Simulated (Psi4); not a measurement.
**wB97X/aug-cc-pVDZ run of C2H3Br (SMILES C=CBr)**

What is the vertical electron affinity of C2H3Br at wB97X/aug-cc-pVDZ? 

The results are computed with Psi4 1.11.

1 further run of the same task is left out (set aside as unsound or not needed).

**Experimental background.**

From NIST CCCBDB, for the gas: dipole moment 1.42 D.

The runs below are set against these values where they give the same quantity.

## (1) The system as given

C2H3Br: 6 atoms, total charge 0, spin state singlet. As SMILES, `C=CBr`. The shape is that of a PBE0-D4/def2-TZVP optimisation.

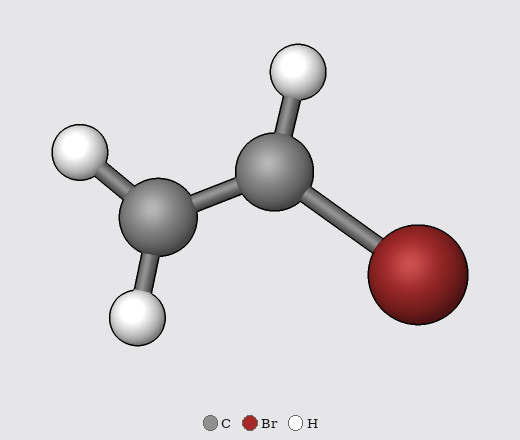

Viewed from a chosen angle; carbon grey, bromine red, hydrogen white.

## (2) The energy at wB97X/aug-cc-pVDZ

File job.inp:

```
memory 1.6 GB

molecule system {
  0 1
  C
  C 1 1.31868
  Br 2 1.881025 1 123.38309
  H 1 1.082634 2 122.4794 3 0.00055
  H 1 1.084245 4 118.13206 2 -179.99959
  H 2 1.081788 1 124.05378 4 -179.99945
  symmetry c1
  no_reorient
  no_com
}

set reference rks
set puream true
set e_convergence 1e-09
set d_convergence 1e-08
set scf_type pk
set dft_radial_points 99
set dft_spherical_points 590

e, wfn = energy("wb97x/aug-cc-pVDZ", return_wfn=True)
oeprop(wfn, "MAYER_INDICES", "QUADRUPOLE", "LOWDIN_CHARGES")
print_variables()
```

Launch:

```sh
$ psi4 job.inp job.out -n 1
```

job.out:

```text
Psi4 1.11 release

   => Loading Basis Set <=

    Name: AUG-CC-PVDZ
    Role: ORBITAL
    Keyword: BASIS

         ---------------------------------------------------------
                                   SCF
                              RKS Reference
                        1 Threads,   1525 MiB Core
         ---------------------------------------------------------

  ==> Geometry <==

    Molecular point group: c1
    Full point group: C1

    Geometry (in Angstrom), charge = 0, multiplicity = 1:

       Center              X                  Y                   Z               Mass
    ------------   -----------------  -----------------  -----------------  -----------------
         C            0.000000062220     1.161204619585    -1.910391927506    12.000000000000
         C            0.000000062220     1.161204619585    -0.591711927506    12.000000000000
         BR           0.000000062220    -0.409470617053     0.443292590183    78.918337600000
         H           -0.000008704767     0.247911281371    -2.491762425771     1.007825032230
         H            0.000002288732     2.105920279166    -2.442462921418     1.007825032230
         H            0.000000062220     2.057479313516     0.014057789435     1.007825032230

  Running in c1 symmetry.

  Rotational constants: A =      1.85550  B =      0.13923  C =      0.12951 [cm^-1]
  Rotational constants: A =  55626.45688  B =   4173.89772  C =   3882.57132 [MHz]
  Nuclear repulsion =  145.186772304885039

  Charge       = 0
  Multiplicity = 1
  Electrons    = 50
  Nalpha       = 25
  Nbeta        = 25

  ==> Algorithm <==

  SCF Algorithm Type is PK.
  DIIS enabled.
  MOM disabled.
  Fractional occupation disabled.
  Guess Type is SAD.
  Energy threshold   = 1.00e-09
  Density threshold  = 1.00e-08
  Integral threshold = 1.00e-12

  ==> Primary Basis <==

  Basis Set: AUG-CC-PVDZ
    Blend: AUG-CC-PVDZ
    Number of shells: 47
    Number of basis functions: 109
    Number of Cartesian functions: 116
    Spherical Harmonics?: true
    Max angular momentum: 2

  ==> DFT Potential <==

   => LibXC <=

    Version 7.1.2

   => Composite Functional: WB97X <=

    wB97X Hyb-GGA Exchange-Correlation Functional

    Deriv               =              1
    GGA                 =           TRUE
    Meta                =          FALSE

    Exchange Hybrid     =           TRUE
    MP2 Hybrid          =          FALSE

   => Exchange-Correlation Functionals <=

    1.0000   wB97X range-separated functional

   => Exact (HF) Exchange <=

    0.8423            HF,LR [omega = 0.3000]
    0.1577               HF

   => LibXC Density Thresholds  <==

    XC_HYB_GGA_XC_WB97X:  1.00E-14

   => Molecular Quadrature <=

    Radial Scheme          =       TREUTLER
    Pruning Scheme         =           NONE
    Nuclear Scheme         =       TREUTLER

    Blocking Scheme        =         OCTREE
    BS radius alpha        =              1
    Pruning alpha          =              1
    Radial Points          =             99
    Spherical Points       =            590
    Total Points           =         336904
    Total Blocks           =           2479
    Max Points             =            256
    Max Functions          =            109
    Weights Tolerance      =       1.00E-15

  ==> Integral Setup <==

  Using in-core PK algorithm.
   Calculation information:
      Number of atoms:                   6
      Number of AO shells:              47
      Number of primitives:            164
      Number of atomic orbitals:       116
      Number of basis functions:       109

      Integral cutoff                 1.00e-12
      Number of threads:                 1

  Performing in-core PK
  Using 53919030 doubles for integral storage.
  We computed 635642 shell quartets total.
  Whereas there are 636756 unique shell quartets.

  Computing range-separated integrals for PK
  We computed 635642 wK shell quartets total.
  Whereas there are 636756 wK unique shell quartets.

  ==> DiskJK: Disk-Based J/K Matrices <==

    J tasked:                  Yes
    K tasked:                  Yes
    wK tasked:                 Yes
    Omega:               3.000E-01
    Memory [MiB]:             1076
    Schwarz Cutoff:          1E-12

  Cached 6.3% of DFT collocation blocks in 0.062 [GiB].

  Minimum eigenvalue in the overlap matrix is 8.5656780550E-05.
  Reciprocal condition number of the overlap matrix is 9.4991232101E-06.
    Using symmetric orthogonalization.

  ==> Pre-Iterations <==

  SCF Guess: Superposition of Atomic Densities via on-the-fly atomic UHF (no occupation information).

   -------------------------
    Irrep   Nso     Nmo
   -------------------------
     A        109     109
   -------------------------
    Total     109     109
   -------------------------

  ==> Iterations <==

                        Total Energy        Delta E     RMS |[F,P]|

   @RKS iter SAD: -2650.21916704071373   -2.65022e+03   0.00000e+00
   @RKS iter   1: -2651.93857534630160   -1.71941e+00   6.41762e-03 DIIS/ADIIS
   @RKS iter   2: -2652.07226805256687   -1.33693e-01   3.33844e-03 DIIS/ADIIS
   @RKS iter   3: -2652.12721100644330   -5.49430e-02   5.85056e-04 DIIS/ADIIS
   @RKS iter   4: -2652.12939347898782   -2.18247e-03   1.68827e-04 DIIS/ADIIS
   @RKS iter   5: -2652.12961168037373   -2.18201e-04   5.45211e-05 DIIS
   @RKS iter   6: -2652.12964127373516   -2.95934e-05   1.70953e-05 DIIS
   @RKS iter   7: -2652.12964477922878   -3.50549e-06   4.93798e-06 DIIS
   @RKS iter   8: -2652.12964523734217   -4.58113e-07   1.27772e-06 DIIS
   @RKS iter   9: -2652.12964526382211   -2.64799e-08   2.27304e-07 DIIS
   @RKS iter  10: -2652.12964526467795   -8.55835e-10   4.30244e-08 DIIS
   @RKS iter  11: -2652.12964526470705   -2.91038e-11   8.65310e-09 DIIS
  Energy and wave function converged.

  ==> Post-Iterations <==

   Electrons on quadrature grid:
      Ntotal   =   50.0000002547 ; deviation = 2.547e-07

    Orbital Energies [Eh]
    ---------------------

    Doubly Occupied:

       1A   -482.666070     2A    -62.546513     3A    -56.364298
       4A    -56.360850     5A    -56.360696     6A    -10.335372
       7A    -10.289547     8A     -8.812088     9A     -6.645475
      10A     -6.632676    11A     -6.632227    12A     -2.765876
      13A     -2.762352    14A     -2.762039    15A     -2.751953
      16A     -2.751950    17A     -0.970957    18A     -0.872891
      19A     -0.705115    20A     -0.599159    21A     -0.554898
      22A     -0.472464    23A     -0.457500    24A     -0.394539
      25A     -0.358762

    Virtual:

      26A      0.044627    27A      0.057361    28A      0.059939
      29A      0.064053    30A      0.072440    31A      0.118546
      32A      0.123819    33A      0.136483    34A      0.152644
      35A      0.156538    36A      0.160241    37A      0.167152
      38A      0.169329    39A      0.170861    40A      0.189619
      41A      0.209089    42A      0.260989    43A      0.278275
      44A      0.293851    45A      0.297128    46A      0.339986
      47A      0.363169    48A      0.375038    49A      0.381118
      50A      0.397867    51A      0.407144    52A      0.420749
      53A      0.450257    54A      0.489389    55A      0.500514
      56A      0.514301    57A      0.540082    58A      0.554091
      59A      0.568030    60A      0.590674    61A      0.599004
      62A      0.602944    63A      0.616864    64A      0.631276
      65A      0.659359    66A      0.681239    67A      0.691671
      68A      0.742645    69A      0.746596    70A      0.776636
      71A      0.798284    72A      0.844299    73A      0.867387
      74A      0.883998    75A      0.967211    76A      0.991201
      77A      1.053385    78A      1.098457    79A      1.110493
      80A      1.124574    81A      1.147277    82A      1.159498
      83A      1.216880    84A      1.285223    85A      1.366324
      86A      1.387614    87A      1.393832    88A      1.444187
      89A      1.481313    90A      1.579605    91A      1.618101
      92A      1.661662    93A      1.714852    94A      1.772754
      95A      1.833926    96A      1.850327    97A      1.911062
      98A      1.938865    99A      1.955335   100A      2.016367
     101A      2.133759   102A      2.215847   103A      2.268479
     104A      2.330028   105A      2.490107   106A      2.547062
     107A      2.620966   108A      2.985426   109A      3.132185

    Final Occupation by Irrep:
              A
    DOCC [    25 ]
    NA   [    25 ]
    NB   [    25 ]

  @RKS Final Energy: -2652.12964526470705

   => Energetics <=

    Nuclear Repulsion Energy =            145.1867723048850394
    One-Electron Energy =               -3974.2290928844172413
    Two-Electron Energy =                1257.4373977693298912
    DFT Exchange-Correlation Energy =     -80.5247224545047828
    Empirical Dispersion Energy =           0.0000000000000000
    VV10 Nonlocal Energy =                  0.0000000000000000
    Total Energy =                      -2652.1296452647070510

Computation Completed

Properties will be evaluated at   0.000000,   0.000000,   0.000000 [a0]

Properties computed using the SCF density matrix

 Multipole Moments:

 ------------------------------------------------------------------------------------
     Multipole            Electronic (a.u.)      Nuclear  (a.u.)        Total (a.u.)
 ------------------------------------------------------------------------------------

 L = 1.  Multiply by 2.5417464519 to convert [e a0] to [Debye]
 Dipole X            :          0.0000048           -0.0000065           -0.0000017
 Dipole Y            :         -7.1127915            7.5859176            0.4731261
 Dipole Z            :          7.9690975           -8.3479597           -0.3788623
 Magnitude           :                                                    0.6061228

 ------------------------------------------------------------------------------------

	total time  =         51 seconds =       0.85 minutes

Properties will be evaluated at   0.000000,   0.000000,   0.000000 [a0]
OEProp: No title given, name of density matrix used for the following properties is 'SCF density'

 Multipole Moments:

 ------------------------------------------------------------------------------------
     Multipole            Electronic (a.u.)      Nuclear  (a.u.)        Total (a.u.)
 ------------------------------------------------------------------------------------

 L = 1.  Multiply by 2.5417464519 to convert [e a0] to [Debye]
 Dipole X            :          0.0000048           -0.0000065           -0.0000017
 Dipole Y            :         -7.1127915            7.5859176            0.4731261
 Dipole Z            :          7.9690975           -8.3479597           -0.3788623
 Magnitude           :                                                    0.6061228

 L = 2.  Multiply by 1.3450342976 to convert [e a0^2] to [Debye ang]
 Quadrupole XX       :        -24.7130764            0.0000000          -24.7130764
 Quadrupole XY       :         -0.0000069            0.0000099            0.0000030
 Quadrupole XZ       :         -0.0000472            0.0000576            0.0000104
 Quadrupole YY       :       -130.4785880          109.9125613          -20.5660267
 Quadrupole YZ       :        104.5277388         -105.4114312           -0.8836924
 Quadrupole ZZ       :       -174.8984130          153.7372545          -21.1611586
 Traceless XX        :         85.3169494          -87.8832719           -2.5663225
 Traceless YY        :        -20.4485622           22.0292894            1.5807272
 Traceless ZZ        :        -64.8683872           65.8539826            0.9855953

 ------------------------------------------------------------------------------------
  Lowdin Charges: (a.u.)
   Center  Symbol    Alpha    Beta     Spin     Total
       1     C     2.97159  2.97159  0.00000  0.05682
       2     C     3.25696  3.25696  0.00000 -0.51391
       3    BR    17.19179 17.19179  0.00000  0.61642
       4     H     0.52318  0.52318  0.00000 -0.04636
       5     H     0.51965  0.51965  0.00000 -0.03930
       6     H     0.53683  0.53683  0.00000 -0.07367

  Total alpha = 25.00000, Total beta = 25.00000, Total charge =  0.00000

  Mayer Bond Indices:

  Irrep: 1 Size: 6 x 6

                 1                   2                   3                   4                   5

    1     0.00000000000000     1.69602893587526    -0.04734006449512     0.87407324174651     0.74902311141526
    2     1.69602893587526     0.00000000000000     0.98811310094457    -0.04517549578696     0.01224475672697
    3    -0.04734006449512     0.98811310094457     0.00000000000000    -0.00636279997122     0.03982117309099
    4     0.87407324174651    -0.04517549578696    -0.00636279997122     0.00000000000000    -0.23709551094036
    5     0.74902311141526     0.01224475672697     0.03982117309099    -0.23709551094036     0.00000000000000
    6    -0.16393093299407     0.94358715540948    -0.11036181593266     0.02453934425262    -0.04229402317762

                 6

    1    -0.16393093299407
    2     0.94358715540948
    3    -0.11036181593266
    4     0.02453934425262
    5    -0.04229402317762
    6     0.00000000000000

  Atomic Valences:

 #  #
 Irrep: 1
      1:    3.107854291547827
      2:    3.594798453169318
      3:    0.863869593636562
      4:    0.609978779300589
      5:    0.521699507115236
      6:    0.651539727557753

  Variable Map:
  ----------------------------------------------------------------------------
  "CURRENT ENERGY"              =>   -2652.129645264707
  "CURRENT REFERENCE ENERGY"    =>   -2652.129645264707
  "DD SOLVATION ENERGY"         =>       0.000000000000
  "DFT FUNCTIONAL TOTAL ENERGY" =>   -2652.129645264707
  "DFT TOTAL ENERGY"            =>   -2652.129645264707
  "DFT VV10 ENERGY"             =>       0.000000000000
  "DFT XC ENERGY"               =>     -80.524722454505
  "GRID ELECTRONS ALPHA"        =>      25.000000127371
  "GRID ELECTRONS BETA"         =>      25.000000127371
  "GRID ELECTRONS TOTAL"        =>      50.000000254743
  "NUCLEAR REPULSION ENERGY"    =>     145.186772304885
  "ONE-ELECTRON ENERGY"         =>   -3974.229092884417
  "PCM POLARIZATION ENERGY"     =>       0.000000000000
  "PE ENERGY"                   =>       0.000000000000
  "SCF ITERATION ENERGY"        =>   -2652.129645264707
  "SCF ITERATIONS"              =>      11.000000000000
  "SCF TOTAL ENERGY"            =>   -2652.129645264707
  "TWO-ELECTRON ENERGY"         =>    1257.437397769330
  "XC GRID RADIAL POINTS"       =>      99.000000000000
  "XC GRID SPHERICAL POINTS"    =>     590.000000000000
  "XC GRID TOTAL POINTS"        =>  336904.000000000000

  Array Variable Map:
  ----------------------------------------------------------------------------
  "CURRENT DIPOLE"              =>      -0.000001659056 ... -0.378862250706 1 by 3
  "DIPOLE"                      =>      -0.000001659056 ... -0.378862250706 1 by 3
  "QUADRUPOLE"                  =>     -24.713076445426 ... -21.161158588326 1 by 6
  "SCF DIPOLE"                  =>      -0.000001659056 ... -0.378862250706 1 by 3
  "SCF TOTAL ENERGIES"          =>   -2650.219167040714 ... -2652.129645264707 1 by 12

    Psi4 run time: 0:00:51.29
```

Wall time 53 s (1 thread of Intel Xeon at 2.70GHz, shared host); peak memory 0.89 GiB.

(Continued in part 2 of 2.)
